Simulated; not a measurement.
**CH6SeSi: single-point calculation**

CH6SeSi, computed with RKS B97M-V/def2-TZVPP.

The geometry comes from this level: PBE0-D4/def2-TZVP.

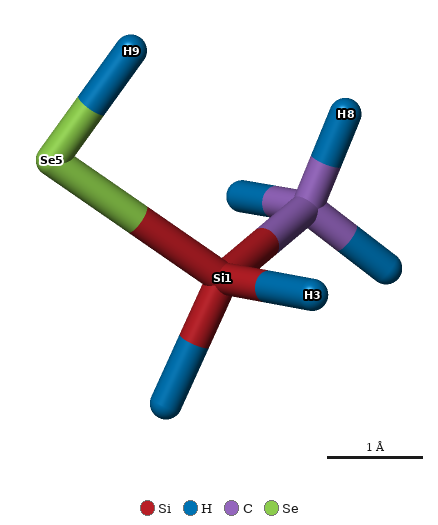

The structure as given in the input (stick view, seen at a tilt; atoms are numbered from 1 in the order of the input).

The input
```yaml
crystal:
  periodic: [false, false, false]
  atoms:
    - {symbol: Si, position_ang: [-0.735756, 0.758360, -0.714755]}
    - {symbol: H, position_ang: [-2.139120, 0.275232, -0.652277]}
    - {symbol: H, position_ang: [-0.710004, 2.096321, -1.361826]}
    - {symbol: C, position_ang: [0.029338, 0.848784, 0.983742]}
    - {symbol: Se, position_ang: [0.294299, -0.774737, -2.060036]}
    - {symbol: H, position_ang: [0.000188, -0.127274, 1.471553]}
    - {symbol: H, position_ang: [-0.511813, 1.567471, 1.605584]}
    - {symbol: H, position_ang: [1.071722, 1.169151, 0.921566]}
    - {symbol: H, position_ang: [1.569669, -0.045141, -2.053860]}
basis:
  gaussian: {orbitals: def2-TZVPP}
hamiltonian: {xc: {name: B97M-V}}
```

Hardware: 4 threads of Arm Neoverse V1, 23 GiB of memory available, shared host.

Run as:
```bash
dft run in.yaml --threads 4 --pin off --events-out ev --progress --plain --max-ram 9574MiB
```

What the program printed
```
Functional definition: B97M-V
  name "B97M-V"
  cite "Mardirossian & Head-Gordon, J. Chem. Phys. 142, 074111 (2015) doi:10.1063/1.4907719"
  cite "Becke, J. Chem. Phys. 107, 8554 (1997) doi:10.1063/1.475007"
  cite "Vydrov & Van Voorhis, J. Chem. Phys. 133, 244103 (2010) doi:10.1063/1.3521275"
  # Of w^i u^j: cxij and so on, Table III.
  parameter cx00 = 1.000
  parameter cx01 = 1.308
  parameter cx02 = 1.901
  parameter cx10 = 0.416
  parameter cx11 = 3.070
  parameter css00 = 1.000
  parameter css02 = -1.855
  parameter css10 = -5.668
  parameter css32 = -20.497
  parameter css42 = -20.364
  parameter cos00 = 1.000
  parameter cos01 = 1.573
  parameter cos03 = -6.298
  parameter cos10 = 2.535
  parameter cos32 = -6.427
  parameter b = 6.0
  parameter c = 0.01
  gx(w, u) = cx00 + cx01*u + cx02*u^2 + (cx10 + cx11*u)*w
  gss(w, u) = css00 + css02*u^2 + css10*w + (css32*w^3 + css42*w^4)*u^2
  gos(w, u) = cos00 + cos01*u + cos03*u^3 + cos10*w + cos32*w^3*u^2
  exchange = spin_sum(e_x_unif_s*gx(b97_w, b97_u_x))
  correlation = spin_sum(e_c_pw_mod_same_spin*gss(b97_w, b97_u_same))
      + integral(e_c_pw_mod_opposite_spin*gos(b97_w_opposite, b97_u_opposite)) + vv10(b, c)
1209 factors; their error is unknown
mean field evaluation 1: about -74343.8088 eV, gradient 5.1e1 eV
mean field evaluation 2: about -74338.0025 eV, gradient 6.3e1 eV
mean field evaluation 4: about -74349.9522 eV, gradient 3.7e0 eV
mean field evaluation 8: about -74349.9924 eV, gradient 8.5e-2 eV
mean field evaluation 16: about -74349.9401 eV, gradient 4.2e-4 eV
mean field -74349.94006736 eV, -2732.3099012761 hartree, gradient 3.0e-5 eV, S^2 0.000000; 0 other end points of the search recorded, 0 dependent functions left out
reference -74349.94012735 eV, -2732.3099034805 hartree; 30, 30 occupied and 175, 175 virtual orbitals, 1209 factors
Total energy: -74349.94012735 eV, -2732.3099034805 hartree
```

Summary

```csv
quantity,value
outcome,converged
total energy,−74349.9401 eV
SCF solution under orbital rotations,stable
wall time,7.5 s (CPU time 28 s)
peak memory,0.51 GiB
```
